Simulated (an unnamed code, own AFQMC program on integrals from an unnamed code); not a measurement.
# SiHCl2 (doublet): AFQMC on the coupled-cluster ladder as a fragment species, def2-TZVP, part 2 of 2

unnamed code, Gaussian basis, and an in-house AFQMC program on its integrals; all values are calculated; def2-TZVP, frozen cores.

## 7. PBE0 (unrestricted)

The input, in.yaml:

```yaml
crystal:
  periodic: [false, false, false]
  atoms:
    - {symbol: Si, position_ang: [-0.053100, -0.017746, 0.077904]}
    - {symbol: Cl, position_ang: [0.020800, 1.967627, -0.481436]}
    - {symbol: Cl, position_ang: [-0.482855, -1.202853, -1.556374]}
    - {symbol: H, position_ang: [-1.158405, -0.179938, 1.074177]}
basis:
  gaussian: {orbitals: def2-TZVP}
magnetization: {spin_polarized: true, initial_magnetization: 1}
hamiltonian: {xc: {name: PBE0}}
output: {orbitals: {seedname: orbitals}}
```

Command:

```
> dft run in.yaml --threads 1 --pin off --events-out ev --progress --plain --max-ram 5632MiB --backend cpu
```

Output:

```text
Functional definition: PBE0
  name "PBE0"
  cite "Adamo & Barone, J. Chem. Phys. 110, 6158 (1999) doi:10.1063/1.478522"
  cite "Perdew, Burke & Ernzerhof, Phys. Rev. Lett. 77, 3865 (1996) doi:10.1103/PhysRevLett.77.3865"
  parent pbe
  parameter a = 0.25
  parameter kappa = 0.804
  parameter beta = 0.06672455060314922
  exchange = (1 - a)*pbe_x(kappa = kappa, mu = beta*pi^2/3) + a*exact_x
  correlation = pbe_c(beta = beta)
848 factors; their error is unknown
mean field evaluation 1: about -32929.4608 eV, gradient 9.3e0 eV
mean field evaluation 2: about -32929.7169 eV, gradient 7.8e0 eV
mean field evaluation 4: about -32929.9581 eV, gradient 6.7e-1 eV
mean field evaluation 8: about -32930.0698 eV, gradient 9.3e-2 eV
mean field evaluation 16: about -32930.0699 eV, gradient 8.4e-5 eV
mean field -32930.06987048 eV, -1210.1577469372 hartree, gradient 8.4e-5 eV, S^2 0.752484; 0 other end points of the search recorded, 0 dependent functions left out
reference -32930.06989722 eV, -1210.1577479197 hartree; 25, 24 occupied and 92, 93 virtual orbitals, 848 factors
Total energy: -32930.06989722 eV, -1210.1577479197 hartree
```

Wall time 3.1 s (1 thread of AMD EPYC 7R13 (Zen 3), shared host); peak memory 3.7 GiB.

From the report: ⟨S²⟩ of the determinant 0.752 (pure doublet: 0.75).

## 8. B3LYP (unrestricted)

Changes to in.yaml since step 7:

```diff
@@ -10,3 +10,2 @@
 magnetization: {spin_polarized: true, initial_magnetization: 1}
-hamiltonian: {xc: {name: PBE0}}
-output: {orbitals: {seedname: orbitals}}
+hamiltonian: {xc: {name: B3LYP}}
```

Launched as before.

Output:

```text
Functional definition: B3LYP
  name "B3LYP"
  cite "Stephens, Devlin, Chabalowski & Frisch, J. Phys. Chem. 98, 11623 (1994) doi:10.1021/j100096a001"
  cite "Becke, Phys. Rev. A 38, 3098 (1988) doi:10.1103/PhysRevA.38.3098"
  cite "Lee, Yang & Parr, Phys. Rev. B 37, 785 (1988) doi:10.1103/PhysRevB.37.785"
  cite "Vosko, Wilk & Nusair, Can. J. Phys. 58, 1200 (1980) doi:10.1139/p80-159"
  parameter a0 = 0.2
  parameter ax = 0.72
  parameter ac = 0.81
  exchange = (1 - a0 - ax)*slater_x + ax*b88_x + a0*exact_x
  correlation = (1 - ac)*vwn_rpa_c + ac*lyp_c
831 factors; their error is unknown
mean field evaluation 1: about -32942.2060 eV, gradient 1.1e1 eV
mean field evaluation 2: about -32942.4321 eV, gradient 1.0e1 eV
mean field evaluation 4: about -32942.8228 eV, gradient 7.6e-1 eV
mean field evaluation 8: about -32942.9111 eV, gradient 8.1e-2 eV
mean field evaluation 16: about -32942.9112 eV, gradient 1.0e-5 eV
mean field -32942.91115612 eV, -1210.6296554802 hartree, gradient 1.0e-5 eV, S^2 0.752106; 0 other end points of the search recorded, 0 dependent functions left out
reference -32942.91139323 eV, -1210.6296641939 hartree; 25, 24 occupied and 92, 93 virtual orbitals, 831 factors
Total energy: -32942.91139323 eV, -1210.6296641939 hartree
```

Run time: 3.1 s. Hardware: 1 thread of AMD EPYC 7R13 (Zen 3), shared host; peak memory 3.7 GiB.

From the report: ⟨S²⟩ of the determinant 0.752 (pure doublet: 0.75).

## 9. wB97M-V (unrestricted)

Changes to in.yaml since step 8:

```diff
@@ -10,2 +10,3 @@
 magnetization: {spin_polarized: true, initial_magnetization: 1}
-hamiltonian: {xc: {name: B3LYP}}
+hamiltonian: {xc: {name: wB97M-V}}
+output: {orbitals: {seedname: orbitals}}
```

Same command.

Output:

```text
Functional definition: wB97M-V
  name "wB97M-V"
  cite "Mardirossian & Head-Gordon, J. Chem. Phys. 144, 214110 (2016) doi:10.1063/1.4952647"
  cite "Becke, J. Chem. Phys. 107, 8554 (1997) doi:10.1063/1.475007"
  cite "Vydrov & Van Voorhis, J. Chem. Phys. 133, 244103 (2010) doi:10.1063/1.3521275"
  # Of w^i u^j: cxij and so on, Table III.
  parameter omega = 0.3/bohr
  parameter cx = 0.15
  parameter cx01 = 1.007
  parameter cx10 = 0.259
  parameter css00 = 0.443
  parameter css04 = -1.437
  parameter css10 = -4.535
  parameter css20 = -3.390
  parameter css43 = 4.278
  parameter cos00 = 1.000
  parameter cos10 = 1.358
  parameter cos20 = 2.924
  parameter cos21 = -8.812
  parameter cos60 = -1.390
  parameter cos61 = 9.142
  parameter b = 6.0
  parameter c = 0.01
  gx(w, u) = 1 - cx + cx01*u + cx10*w
  gss(w, u) = css00 + css04*u^4 + css10*w + css20*w^2 + css43*w^4*u^3
  gos(w, u) = cos00 + cos10*w + (cos20 + cos21*u)*w^2 + (cos60 + cos61*u)*w^6
  exchange = spin_sum(e_x_unif_sr(omega)*gx(b97_w, b97_u_x)) + cx*exact_x_sr(omega) + exact_x_lr(omega)
  correlation = spin_sum(e_c_pw_mod_same_spin*gss(b97_w, b97_u_same))
      + integral(e_c_pw_mod_opposite_spin*gos(b97_w_opposite, b97_u_opposite)) + vv10(b, c)
822 factors; their error is unknown
154 factors; integrals over basis functions are off by at most 4.1e-5 eV
mean field evaluation 1: about -32938.9446 eV, gradient 1.0e1 eV
mean field evaluation 2: about -32939.3216 eV, gradient 8.6e0 eV
mean field evaluation 4: about -32939.6540 eV, gradient 3.8e-1 eV
mean field evaluation 8: about -32939.7235 eV, gradient 7.7e-2 eV
mean field evaluation 16: about -32939.7236 eV, gradient 7.1e-5 eV
mean field -32939.72363303 eV, -1210.5125161674 hartree, gradient 7.1e-5 eV, S^2 0.751541; 0 other end points of the search recorded, 0 dependent functions left out
reference -32939.72367016 eV, -1210.5125175319 hartree; 25, 24 occupied and 92, 93 virtual orbitals, 822 factors
Total energy: -32939.72367016 eV, -1210.5125175319 hartree
```

Run time: 11 s. Hardware: 1 thread of AMD EPYC 7R13 (Zen 3), shared host; peak memory 3.7 GiB.

From the report: ⟨S²⟩ of the determinant 0.752 (pure doublet: 0.75).

## 10. B2PLYP (unrestricted)

Changes to in.yaml since step 9:

```diff
@@ -10,3 +10,3 @@
 magnetization: {spin_polarized: true, initial_magnetization: 1}
-hamiltonian: {xc: {name: wB97M-V}}
-output: {orbitals: {seedname: orbitals}}
+hamiltonian: {xc: {name: B2PLYP}}
+correlation: {electrons: outside_noble_gas}
```

The command is unchanged.

Output:

```text
Functional definition: B2PLYP
  name "B2PLYP"
  cite "Grimme, J. Chem. Phys. 124, 034108 (2006) doi:10.1063/1.2148954"
  cite "Becke, Phys. Rev. A 38, 3098 (1988) doi:10.1103/PhysRevA.38.3098"
  cite "Lee, Yang & Parr, Phys. Rev. B 37, 785 (1988) doi:10.1103/PhysRevB.37.785"
  parameter a = 0.53
  parameter c = 0.27
  exchange = (1 - a)*b88_x + a*exact_x
  correlation = (1 - c)*lyp_c + c*(mp2_os + mp2_ss)
698 factors; integrals over basis functions are off by at most 1.0e-3 eV
mean field evaluation 1: about -32926.1913 eV, gradient 9.6e0 eV
mean field evaluation 2: about -32926.2978 eV, gradient 9.7e0 eV
mean field evaluation 4: about -32926.9271 eV, gradient 1.3e0 eV
mean field evaluation 8: about -32926.9497 eV, gradient 4.8e-2 eV
mean field evaluation 16: about -32926.9498 eV, gradient 2.0e-4 eV
mean field -32926.94977672 eV, -1210.0430856064 hartree, gradient 6.5e-6 eV, S^2 0.753636; 0 other end points of the search recorded, 0 dependent functions left out
15 core orbitals not correlated: weight in the atoms' cores, before any rotation towards them, 1.000 or more for the frozen orbitals, at most 0.000 for the correlated occupied ones
reference -32926.94992819 eV, -1210.0430911728 hartree; 10, 9 occupied and 92, 93 virtual orbitals, 698 factors
second order -15.51608374 eV of doubles, -0.00000000 eV of singles
Total energy: -32931.13927080 eV, -1210.1970466741 hartree
```

Wall time 4.5 s (1 thread of AMD EPYC 7R13 (Zen 3), shared host); peak memory 3.7 GiB.

From the report: ⟨S²⟩ of the determinant 0.754 (pure doublet: 0.75).

## 11. Phaseless AFQMC, CISD trial on UHF

It reads the integrals that the CCSD(T) run on this determinant wrote.

Command:

```
> afqmc ham --method phaseless --trial cisd --walkers 1300 --populations 20 --least-time 60 --time-step 0.005 --steps-per-block 50 --equilibration-blocks 28 --max-blocks 4000 --target-error 0.00026 --factor-cut 1e-05 --start spin_pure --seed 5384 --release-times 0.24,0.51,0.99,1.5 --release-step 0.03 --release-every 4 --taylor-order 6
```

Output:

```text
orbitals 102  electrons 10 9  factors 692 of 698
reference energy -1208.61476951 Eh
CCSD correlation -0.50666958 Eh in 12 cycles, weight of the determinant in the CISD state 0.8150
energy of the start -1209.121141 Eh
 block  time / (1/Eh)  mean weight  energy / Eh
     1     0.250  0.9997  -1209.106803
     2     0.500  1.0004  -1209.115141
     3     0.750  1.0006  -1209.122846
     4     1.000  0.9997  -1209.130988
     5     1.250  0.9995  -1209.135343
     6     1.500  1.0006  -1209.136784
     7     1.750  1.0002  -1209.139075
     8     2.000  1.0005  -1209.138735
     9     2.250  1.0002  -1209.139994
    10     2.500  1.0002  -1209.142984
    11     2.750  0.9998  -1209.144801
    16     4.000  0.9999  -1209.145914
    21     5.250  1.0005  -1209.145711
    26     6.500  1.0002  -1209.141385
    31     7.750  1.0000  -1209.145798
    36     9.000  1.0004  -1209.145586
    41    10.250  1.0002  -1209.144624
    46    11.500  1.0012  -1209.144209
    51    12.750  1.0000  -1209.142510
    56    14.000  0.9992  -1209.144345
    61    15.250  0.9999  -1209.145854
    66    16.500  1.0003  -1209.143457
    71    17.750  1.0000  -1209.145111
    76    19.000  1.0018  -1209.147151
    81    20.250  1.0001  -1209.144140
    86    21.500  0.9996  -1209.146692
    91    22.750  0.9996  -1209.143540
    96    24.000  0.9999  -1209.145834
   101    25.250  0.9994  -1209.147344
   106    26.500  1.0014  -1209.148219
   111    27.750  1.0000  -1209.144616
   116    29.000  0.9998  -1209.146676
   121    30.250  0.9996  -1209.147817
   126    31.500  0.9994  -1209.148596
   131    32.750  1.0000  -1209.144954
   136    34.000  0.9990  -1209.146541
   141    35.250  0.9999  -1209.145452
   146    36.500  1.0000  -1209.146659
   151    37.750  0.9993  -1209.148252
   156    39.000  1.0000  -1209.144259
   161    40.250  1.0001  -1209.147591
   166    41.500  1.0000  -1209.145203
   171    42.750  1.0003  -1209.145967
   176    44.000  0.9997  -1209.143501
   181    45.250  0.9995  -1209.145137
   186    46.500  0.9996  -1209.143484
   191    47.750  1.0001  -1209.144310
   196    49.000  0.9996  -1209.148803
   201    50.250  1.0003  -1209.146069
   206    51.500  0.9998  -1209.145141
   211    52.750  0.9994  -1209.147735
error from the spread of 20 populations
released: time / (1/Eh)  energy / Eh  error  mean overlap
  0.24  -1209.145802  0.000264  0.9944
  0.51  -1209.145720  0.000284  0.9937
  0.99  -1209.146069  0.000295  0.9888
  1.50  -1209.146222  0.000425  0.9781
energy -1209.145629 +/- 0.000308 Eh
```

Energy -32902.5287 ± 0.0084 eV. Caveats: constraint bias not in the error.

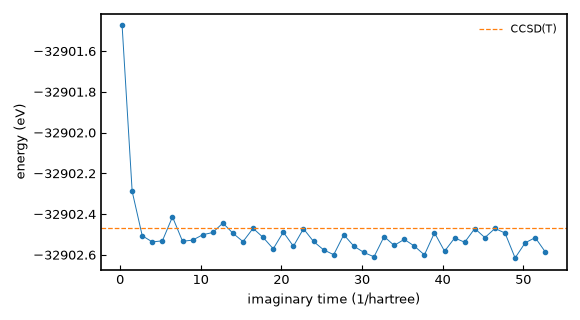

Block energies along the walk.

## 12. AFQMC on the ladder

On the UHF determinant, counted from CCSD(T) (a yardstick, not exact):

| level | energy (eV) | from CCSD(T) (meV) | statistical error (meV) |
| --- | --- | --- | --- |
| HF | -32888.0833 | +14382.5 |  |
| MP2 | -32900.6751 | +1790.8 |  |
| CCSD | -32901.8705 | +595.4 |  |
| CCSD(T) | -32902.4659 | 0.0 |  |
| Phaseless AFQMC, CISD trial, step 0.005, 1300 walkers | -32902.5287 | -62.9 | 8.4 |

The functionals' totals stand on their own zeros and serve differences with other points: PBE -32927.324 eV; r2SCAN -32939.314 eV; PBE0 -32930.070 eV; B3LYP -32942.911 eV; wB97M-V -32939.724 eV; B2PLYP -32931.139 eV.

## 13. Outcome

What follows sums up all 2 parts.

```
                                       quantity            value
Phaseless AFQMC, CISD trial on UHF from CCSD(T)  -62.9 ± 8.4 meV
```

In words: On UHF the phaseless walk with the CISD trial lies -62.9 meV from CCSD(T), 8 times its error bar. Error bars are statistical and leave out the constraint, the time step and what remains of the start.
